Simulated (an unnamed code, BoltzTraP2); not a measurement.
## GaAs: band edges, effective masses and transport

How do electrons and holes move in GaAs? Find the band edges, their curvature and the transport coefficients against doping.

Method: DFT LDA, scalar-relativistic, plane waves, PAW, in the unnamed code.

**1. Starting point**

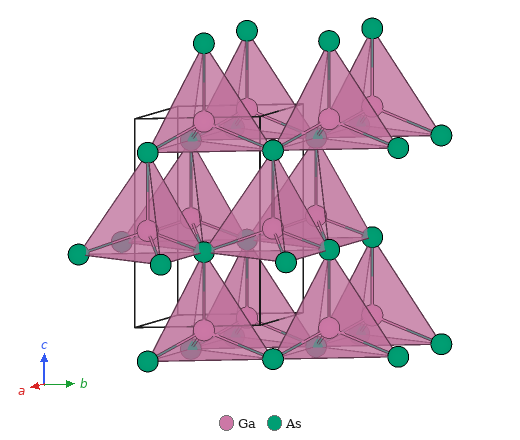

The starting structure, seen slightly off an axis (gallium pink, arsenic teal). 2×2×1 cells are drawn. Some periodic images of atoms are drawn too.

As a file:

```cif
data_structure
_symmetry_space_group_name_H-M 'P6_3mc'
_symmetry_Int_Tables_number 186
_cell_length_a 3.9936
_cell_length_b 3.9936
_cell_length_c 6.5861
_cell_angle_alpha 90.000
_cell_angle_beta 90.000
_cell_angle_gamma 120.000
_cell_volume 90.97
loop_
_atom_site_label
_atom_site_type_symbol
_atom_site_symmetry_multiplicity
_atom_site_Wyckoff_symbol
_atom_site_fract_x
_atom_site_fract_y
_atom_site_fract_z
_atom_site_occupancy
Ga1 Ga 2 b 0.33333 0.66667 0.99998 1
As1 As 2 b 0.33333 0.66667 0.37402 1
```

**2. A first look on a coarse mesh**

A cheap first run: it tells metal from semiconductor and sets the mesh and the occupations of what follows.

input.yaml reads:

```yaml
crystal:
  lattice:
    - [3.99359, 0.0, 0.0]
    - [-1.996795, 3.458551, 0.0]
    - [0.0, 0.0, 6.586109]
  atoms:
    - { symbol: Ga, position: [0.333333, 0.666667, 0.999984] }
    - { symbol: Ga, position: [0.666667, 0.333333, 0.499984] }
    - { symbol: As, position: [0.333333, 0.666667, 0.374016] }
    - { symbol: As, position: [0.666667, 0.333333, 0.874016] }
kpoints:
  mp_grid: { grid: [6, 6, 4] }
hamiltonian:
  xc: lda
scf:
  occupations: { method: gaussian, width: 0.1 }
output:
  forces: true
  stress: true
  eigenvalues: true
```

The run is started by

```sh
$ dft run input.yaml --threads 2 --pin off --max-ram 5120MiB --backend cpu --events-out ev --progress --plain --runs-dir out
```

Numbers of over 12 decimals in the logs are rounded to 6 here.

Log:

```text
Warning: the atoms were moved onto the symmetric positions of the space group found under crystal.symmetry.tolerance 1.0e-5 (fractional; no operation is sought that the atoms, as they stand in a round, miss by more than twice it, and no atom is moved by as much as it), and the run uses the moved positions. Before a round's move an operation carried an atom to 3.99e-6 Å from where it should land, the largest such dist [...]
Engine: dft, x86_64-unknown-linux-gnu
Pseudopotentials: kind: paw
Pseudopotential: Ga, paw, valence charge 13, recommended cutoff 420 eV (normal), Ga.paw
Pseudopotential: As, paw, valence charge 15, recommended cutoff 420 eV (normal), As.paw
Functional definition: SPW92
  exchange = slater_x
  correlation = pw_c
Crystal: 4 atoms, lattice volume = 90.968 Å³
Basis set: ecut = 420 eV, 1763 PW (Γ)
Bands: 34, of which v1, the nominal top of the filled ones, is band 28 counted from 1 (27 counted from 0)
Symmetry: 12 space group operations
Space group: P63mc (ITA 186), of the structure as read, at distance tolerance 4.5e-5 Å
k-points: 21 of 144 (time reversal used)
Non-local potential: Ga, projectors of the file, l = 0: 2, l = 1: 2, l = 2: 3, l = 3: 1
Non-local potential: As, projectors of the file, l = 0: 2, l = 1: 2, l = 2: 3, l = 3: 1
PAW form: soft (Blöchl's): semilocal exchange-correlation on the pseudo side does not see the compensation charge
PAW frozen core: Ga, regenerated for the run's functional, and the local potential with it (the file was generated under x = pbe(κ = 0.804, μ = 0.219515), c = pbe(β = 0.066725))
PAW frozen core: As, regenerated for the run's functional, and the local potential with it (the file was generated under x = pbe(κ = 0.804, μ = 0.219515), c = pbe(β = 0.066725))
PAW one-centre angular grid: Ga, 590 points (default); XC on 64 Gauss nodes
PAW one-centre angular grid: As, 590 points (default); XC on 64 Gauss nodes
Initial density: superposition of atomic densities (neutral atoms: chi_scale 0, normalization atom), corrected by the library's trained network
Initial wavefunctions: pseudopotential atomic-orbital guess
Functional: x = slater, c = lda
SCF iter   1: F=—  HF=-16962.505075 eV  |F-HF|=—  |Δ(HF+E_count)|=         —  Δρ=4.66e-3  dr2=1.22e-2  ethr=1.77e-3  ⟨swp⟩=5.6  Hψ=2729  notcnv=0
preconditioner: auto → Resta (q_TF=auto, 2.516 Å⁻¹)  ε∞=3.6  [insulator: Δε(μ)=0.216 eV  Ē_g=14.602 eV  σ=0.100 eV  W_gap=0.87  n_scr=22 (ndim 8)  ℏωp=23.4 eV  f_vac=0.083  D(μ)=0.07/eV (n_scr^D=0)  ε∞_Penn≈3.6]
SCF iter   2: F=—  HF=-16962.499119 eV  |F-HF|=—  |Δ(HF+E_count)|=   5.96e-3  Δρ=2.65e-3  dr2=3.09e-3  ethr=2.18e-5  ⟨swp⟩=2.0  Hψ=1470  notcnv=0
SCF iter   3: F=—  HF=-16962.498731 eV  |F-HF|=—  |Δ(HF+E_count)|=   3.88e-4  Δρ=5.43e-4  dr2=2.43e-4  ethr=5.53e-6  ⟨swp⟩=2.0  Hψ=893  notcnv=0
SCF iter   4: F=—  HF=-16962.498641 eV  |F-HF|=—  |Δ(HF+E_count)|=   9.08e-5  Δρ=2.26e-4  dr2=3.65e-5  ethr=4.34e-7  ⟨swp⟩=2.0  Hψ=1061  notcnv=0  defer=2
SCF iter   5: F=—  HF=-16962.498629 eV  |F-HF|=—  |Δ(HF+E_count)|=   1.13e-5  Δρ=7.28e-5  dr2=5.78e-6  ethr=6.51e-8  ⟨swp⟩=2.0  Hψ=901  notcnv=0  defer=2
SCF iter   6: F=—  HF=-16962.498631 eV  |F-HF|=—  |Δ(HF+E_count)|=   1.26e-6  Δρ=1.15e-5  dr2=1.80e-7  ethr=1.03e-8  ⟨swp⟩=2.0  Hψ=809  notcnv=0  defer=2
SCF iter   7: F=-16962.498631 eV  HF=-16962.498631 eV  |F-HF|=1.94e-9  |Δ(HF+E_count)|=   6.81e-8  Δρ=1.90e-6  dr2=3.60e-9  ethr=1.79e-10  ⟨swp⟩=7.3  Hψ=2800  notcnv=0
SCF 1 converged in 7 iterations: F = -16962.498631 eV  dr2 = 3.60e-9
  greatest PAW one-centre occupation: 0.999 electrons in one spin orbital (limit 2), on the As atom at site 3 (counted from 0), in its partial waves of l = 2
SCF converged after 7 iterations
Free energy (F): -16962.498631 eV
Harris-Foulkes:  -16962.498631 eV  (|F-HF|=1.94e-9)
Internal energy: -16962.498368 eV  (E = F + TS)
E sigma→0 (E₀):  -16962.498499 eV
Entropy (-TS):   -0.000263 eV (-0.066 meV/atom)
Fermi energy:    8.011769 eV
--- Per-component energies (eV) ---
  E_band       = -651.762211
  E_kinetic    = 440.121884
  E_local      = -7888.391963  (includes V_loc(G=0)·N_el)
  E_nonlocal   = -476.944455
  E_hartree    = 3962.679549
  E_xc         = -295.528705
  E_vxc        = -276.396737  (∫ρ·V_xc dr)
  E_paw        = -7333.895044  (= ΣΔE_a)
  E_vpaw       = -375.511555  (= ΣTr[D̂ρ^β])
  E_aug_tail   = -0.000259  (compensation charges beyond the density's cutoff)
  E_ewald      = -5378.146795
  E_core_change = 7.607420  (= ΣΔE_core)
  E_smearing   = -0.000263  (= −TS)
  E_closure    = 0.000000  (closes the sum)
  Σ components = -16962.498631   (vs F -16962.498631, Δ=0.00e0)
--- Forces (eV/Å), atoms counted from 1 ---
  atom   1  Ga     0.00000000    -0.00000000     0.00043953
  atom   2  Ga     0.00000000     0.00000000     0.00043953
  atom   3  As     0.00000000     0.00000000    -0.00043900
  atom   4  As     0.00000000     0.00000000    -0.00043900
  max |Σ_I F_I| component: 1.06e-6 eV/Å
--- Stress (GPa, compression-positive) ---
       -2.278472       0.000000       0.000000
        0.000000      -2.278472       0.000000
       -0.000000       0.000000      -2.525976
  P = ⅓ Tr σ = -2.3610 GPa (-23.610 kbar)
--- Band table (eV; the first three rows and the last of 21) ---
  k-point 0: bands = [... 24 lower, 6.6323, 7.6905, 7.8806, 7.8806, 8.1196, 8.4334, 11.3112, 11.3112, ... 2 higher]
  k-point 1: bands = [... 24 lower, 6.7776, 6.7776, 7.6443, 7.6443, 8.6289, 9.4708, 11.5474, 11.5474, ... 2 higher]
  k-point 2: bands = [... 24 lower, 7.1689, 7.1689, 7.1689, 7.1689, 9.1624, 9.1624, 12.1317, 12.1317, ... 2 higher]
  k-point 20: bands = [... 24 lower, 4.0063, 4.0063, 6.1276, 6.1276, 9.8171, 9.8171, 12.5082, 12.5082, ... 2 higher]
```

The job ended after 2.2 s (2 threads of Intel Xeon Platinum 8259CL at 2.50GHz (Skylake/Cascade Lake), shared host; peak memory 0.4 GiB; 4.2 s of CPU time).

The column dr2 measures how far the density is from self-consistency, as an energy; F and HF (Harris–Foulkes) agree once it is small.

This step gave:

```yaml
free_energy: -16962.4986 eV
energy_at_zero_smearing: -16962.4985 eV
pressure: -2.361 GPa
energy_per_atom: -4240.6246 eV
volume_per_atom: 22.74 Å³
vbm_k: 0, 0, 0
cbm_k: 0, 0, 0
gap_on_the_ground_state_mesh: 0.2390 eV
direct_gap_on_the_ground_state_mesh: 0.2390 eV
```

The cell starts stretched (-2.4 GPa), and the mesh shows a gap of 0.24 eV.

**3. Relaxation**

Gaps and masses hang on the geometry, which is therefore relaxed at this level first.

input.yaml, the sections that differ from step 2:

```yaml
kpoints:
  mp_grid: { grid: [12, 12, 6] }
scf:
  occupations: { method: gaussian, width: 0.01 }
relax:
  adjacent_minimum: "off"
  f_tol: 0.005
  max_steps: 80
  cell: { stress_tol: 0.05 }
# crystal, hamiltonian, output: as in step 2
```

Log:

```text
[...]
Crystal: 4 atoms, lattice volume = 90.968 Å³
Basis set: ecut = 420 eV, 1763 PW (Γ)
Bands: 34, of which v1, the nominal top of the filled ones, is band 28 counted from 1 (27 counted from 0)
Symmetry: 12 space group operations
[...]
k-points: 76 of 864 (time reversal used)
[...]
SCF iter   1: F=—  HF=-16962.532888 eV  |F-HF|=—  |Δ(HF+E_count)|=         —  Δρ=4.93e-3  dr2=1.41e-2  ethr=1.77e-3  ⟨swp⟩=6.1  Hψ=9523  notcnv=0
[...]
SCF iter   7: F=-16962.526448 eV  HF=-16962.526448 eV  |F-HF|=2.42e-8  |Δ(HF+E_count)|=   5.44e-8  Δρ=4.57e-6  dr2=1.54e-8  ethr=1.79e-10  ⟨swp⟩=7.8  Hψ=10623  notcnv=0
SCF 1 converged in 7 iterations: F = -16962.526448 eV  dr2 = 1.54e-8
[...]
relax step   1: F+E_penalty+E_count = -16962.52644824 eV  Δ(F+E_penalty+E_count) = +0.000e0 eV  max|allowed force component| = 2.503e-3 eV/Å  Δτ_max = 0.0000 Å  P = -2.351 GPa  Ω = 90.968 Å³  (7 SCF iters, dr2 threshold 1.00e-7 eV, accepted)
Crystal: 4 atoms, lattice volume = 88.328 Å³
Basis set: ecut = 420 eV, 1761 PW (Γ)
[...]
iter 1 solved again at ethr=3.12e-6 eV; its pass at ethr=3.10e-3 eV (dr2=1.75e-3 eV) is discarded
[...]
SCF iter   5: F=-16962.549720 eV  HF=-16962.549720 eV  |F-HF|=3.11e-8  |Δ(HF+E_count)|=   1.70e-6  Δρ=1.16e-5  dr2=1.49e-7  ethr=7.14e-10  ⟨swp⟩=3.0  Hψ=9998  notcnv=0
SCF 2 converged in 5 iterations: F = -16962.549720 eV  dr2 = 1.49e-7
relax step   2: F+E_penalty+E_count = -16962.54972011 eV  Δ(F+E_penalty+E_count) = -2.327e-2 eV  max|allowed force component| = 8.291e-4 eV/Å  Δτ_max = 0.0003 Å  P = -0.360 GPa  Ω = 88.328 Å³  energy of the carried Pulay correction = +4.821e-4 eV  (5 SCF iters, dr2 threshold 4.00e-7 eV, accepted)
Crystal: 4 atoms, lattice volume = 87.867 Å³
[...]
SCF iter   4: F=-16962.550294 eV  HF=-16962.550294 eV  |F-HF|=4.75e-8  |Δ(HF+E_count)|=   6.89e-7  Δρ=1.41e-5  dr2=1.71e-7  ethr=6.14e-10  ⟨swp⟩=5.2  Hψ=11005  notcnv=0
SCF 3 converged in 4 iterations: F = -16962.550294 eV  dr2 = 1.71e-7
relax step   3: F+E_penalty+E_count = -16962.55029377 eV  Δ(F+E_penalty+E_count) = -5.737e-4 eV  max|allowed force component| = 1.255e-3 eV/Å  Δτ_max = 0.0005 Å  P = +0.024 GPa  Ω = 87.867 Å³  energy of the carried Pulay correction = +5.678e-4 eV  (4 SCF iters, dr2 threshold 3.44e-7 eV, accepted)
[...]
SCF iter   7: F=-16962.549748 eV  HF=-16962.549748 eV  |F-HF|=7.28e-12  |Δ(HF+E_count)|=  5.09e-11  Δρ=4.82e-8  dr2=2.07e-12  ethr=1.00e-12  ⟨swp⟩=4.0  Hψ=8422  notcnv=0
SCF 4 converged in 7 iterations: F = -16962.549748 eV  dr2 = 2.07e-12
[...]
relax step   4: F+E_penalty+E_count = -16962.54974768 eV  Δ(F+E_penalty+E_count) = +5.461e-4 eV  max|allowed force component| = 1.255e-3 eV/Å  Δτ_max = 0.0000 Å  P = +0.022 GPa  Ω = 87.867 Å³  stress off target by 2.93e-2 GPa  SCF on the basis re-selected at this cell (its energy is not comparable with the rows above)  (7 SCF iters)
basis re-selected at this cell: Δ(F+E_penalty+E_count) = +5.461e-4 eV, ΔP = -0.002 GPa vs the last step (what re-selecting the basis moved, of the pressure what is left beyond the Pulay correction that the steps carried, after the strain that the cell walked since its last selection, with what the two solves' SCF thresholds leave and, on support functions, any second-order correction that the steps lacked; it is no m [...]
SCF converged after 7 iterations
Free energy (F): -16962.549748 eV
[...]
Internal energy: -16962.549748 eV  (E = F + TS)
E sigma→0 (E₀):  -16962.549748 eV
Fermi energy:    8.606077 eV
[...]
--- Forces (eV/Å), atoms counted from 1 ---
  atom   1  Ga     0.00000000     0.00000000    -0.00125522
  atom   2  Ga    -0.00000000    -0.00000000    -0.00125522
  atom   3  As     0.00000000     0.00000000     0.00125521
  atom   4  As     0.00000000    -0.00000000     0.00125521
  max |Σ_I F_I| component: 1.36e-8 eV/Å
--- Stress (GPa, compression-positive) ---
        0.029326      -0.000000      -0.000000
        0.000000       0.029326       0.000000
       -0.000000       0.000000       0.008131
  P = ⅓ Tr σ = 0.0223 GPa (0.223 kbar)
--- Band table (eV; the first three rows and the last of 76) ---
  k-point 0: bands = [... 24 lower, 7.0504, 8.1543, 8.3577, 8.3577, 8.8543, 9.0012, 11.7877, 11.7877, ... 2 higher]
  k-point 1: bands = [... 24 lower, 7.1186, 7.1186, 8.2398, 8.2398, 9.0907, 9.8362, 11.8996, 11.8996, ... 2 higher]
  k-point 2: bands = [... 24 lower, 7.3146, 7.3146, 7.9503, 7.9503, 9.3529, 10.1399, 12.2009, 12.2009, ... 2 higher]
  k-point 75: bands = [... 24 lower, 4.2997, 4.2997, 6.5195, 6.5195, 10.3387, 10.3387, 12.9736, 12.9736, ... 2 higher]
--- Relaxed structure (3 steps of the walk, 3 accepted, 1 SCFs on fresh bases) ---
  F+E_penalty+E_count = -16962.54974768 eV   max|allowed force component| = 1.255e-3 eV/Å   (the final SCF, on the basis selected at the relaxed cell)
  cell:  # Å, volume = 87.8667 Å³
    - [3.947163, 0.0, 0]
    - [-1.973582, 3.418344, 0]
    - [0, 0, 6.512134]
  atoms:
    - { symbol: Ga, position: [0.333333, 0.666667, 1.000099] }
    - { symbol: Ga, position: [0.666667, 0.333333, 0.500099] }
    - { symbol: As, position: [0.333333, 0.666667, 0.373901] }
    - { symbol: As, position: [0.666667, 0.333333, 0.873901] }
```

Wall time 32 s (2 threads); peak memory 0.53 GiB; 63 s of CPU time.

The steps of the relaxation:

```
step  energy less that of the first step (eV)  largest force component (eV/Å)  pressure (GPa)  volume (Å³)
   1                                   0.0000                          0.0025           -2.35        90.97
   2                                  -0.0233                          0.0008           -0.36        88.33
   3                                  -0.0238                          0.0013            0.02        87.87
  4*                                  -0.0233                          0.0013            0.02        87.87
```

Relaxation steps marked * repeat the geometry before them on a plane-wave basis chosen anew for their cell, so energy and pressure can jump there.

Forces are held to the 12 operations that the run works with; a distortion that breaks them can't arise in this run.

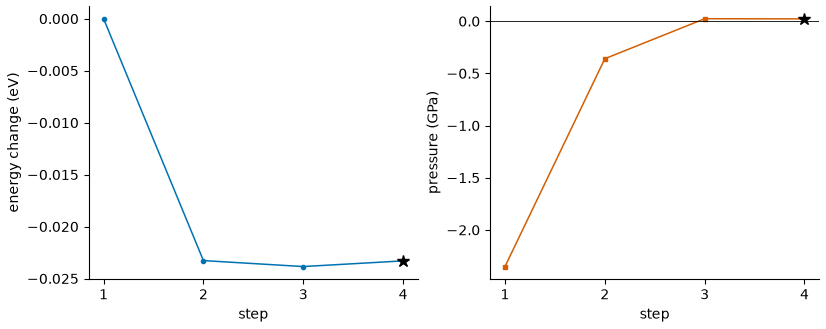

Energy and pressure along the relaxation. Stars mark steps on a basis chosen anew.

```
conventional cell, symmetrised  before  after  change
                         a (Å)   3.994  3.947  -1.2 %
                         b (Å)   3.994  3.947  -1.2 %
                         c (Å)   6.586  6.512  -1.1 %
              volume (Å³/atom)   22.74  21.97  -3.4 %
```

Numbers from this step:

| Property | Result |
| --- | --- |
| free energy | -16962.5497 eV |
| pressure | 0.02226 GPa |
| energy per atom | -4240.6374 eV |
| volume per atom | 21.97 Å³ |
| gap on the ground-state mesh | 0.4966 eV |
| direct gap on the ground-state mesh | 0.4966 eV |

The relaxation ends with a largest force component of 0.0013 eV/Å and a pressure of 0.02 GPa.

**4. Tight relaxation**

The runs that follow take small differences, which need a base closer to rest than an ordinary relaxation gives.

input.yaml reads:

```yaml
crystal:
  lattice:
    - [3.9471632949, 0.0, 0.0]
    - [-1.9735816474, 3.4183436862, 0.0]
    - [0.0, 0.0, 6.5121343568]
  atoms:
    - { symbol: Ga, position: [0.3333333333, 0.6666666667, 1.0000989089] }
    - { symbol: Ga, position: [0.6666666667, 0.3333333333, 0.5000989089] }
    - { symbol: As, position: [0.3333333333, 0.6666666667, 0.3739010911] }
    - { symbol: As, position: [0.6666666667, 0.3333333333, 0.8739010911] }
kpoints:
  mp_grid: { grid: [12, 12, 6] }
hamiltonian:
  xc: lda
scf:
  occupations: { method: fixed }
output:
  forces: true
  stress: true
  eigenvalues: true
relax:
  adjacent_minimum: "off"
  f_tol: 0.001
  max_steps: 60
  cell: { stress_tol: 0.01 }
```

Log:

```text
[...]
Crystal: 4 atoms, lattice volume = 87.867 Å³
Basis set: ecut = 420 eV, 1761 PW (Γ)
Bands: 34, of which v1, the nominal top of the filled ones, is band 28 counted from 1 (27 counted from 0)
Symmetry: 12 space group operations
[...]
k-points: 76 of 864 (time reversal used)
[...]
--- Relaxed structure (3 steps of the walk, 3 accepted, 1 SCFs on fresh bases) ---
[...]
cell:  # Å, volume = 87.8934 Å³
    - [3.947841, -2.8872402875869165e-11, 0]
    - [-1.973921, 3.418931, 0]
    - [0, 0, 6.511881]
  atoms:
    - { symbol: Ga, position: [0.333333, 0.666667, 1.000073] }
    - { symbol: Ga, position: [0.666667, 0.333333, 0.500073] }
    - { symbol: As, position: [0.333333, 0.666667, 0.373927] }
    - { symbol: As, position: [0.666667, 0.333333, 0.873927] }
[key lines of the parts left out:]
SCF converged after 7 iterations
Free energy (F): -16962.549751 eV
Fermi energy:    8.352683 eV
P = ⅓ Tr σ = 0.0002 GPa (0.002 kbar)
```

The job ended after 32 s (2 threads; peak memory 0.49 GiB; 63 s of CPU time).

Little changed from the start: no atom moved by 0.005 Å and no cell edge by 0.1 %.

Numbers from this step:

- free energy: -16962.5498 eV
- pressure: 1.86e-4 GPa
- gap on the ground-state mesh: 0.4955 eV
- direct gap on the ground-state mesh: 0.4955 eV

[end of part 1 of 4]

[Launcher and loader lines and one remark on files are left out of these logs.]

[Logs are printed without paths, hosts, clocks, repeated set-up lines and the standing remarks that a program may print on its own settings, such as how far it seeks lower states.]

[Hosts, paths, dates, database ids (printed as entryN), source tags and the programs' standing remarks are cut or masked in the printed files.]
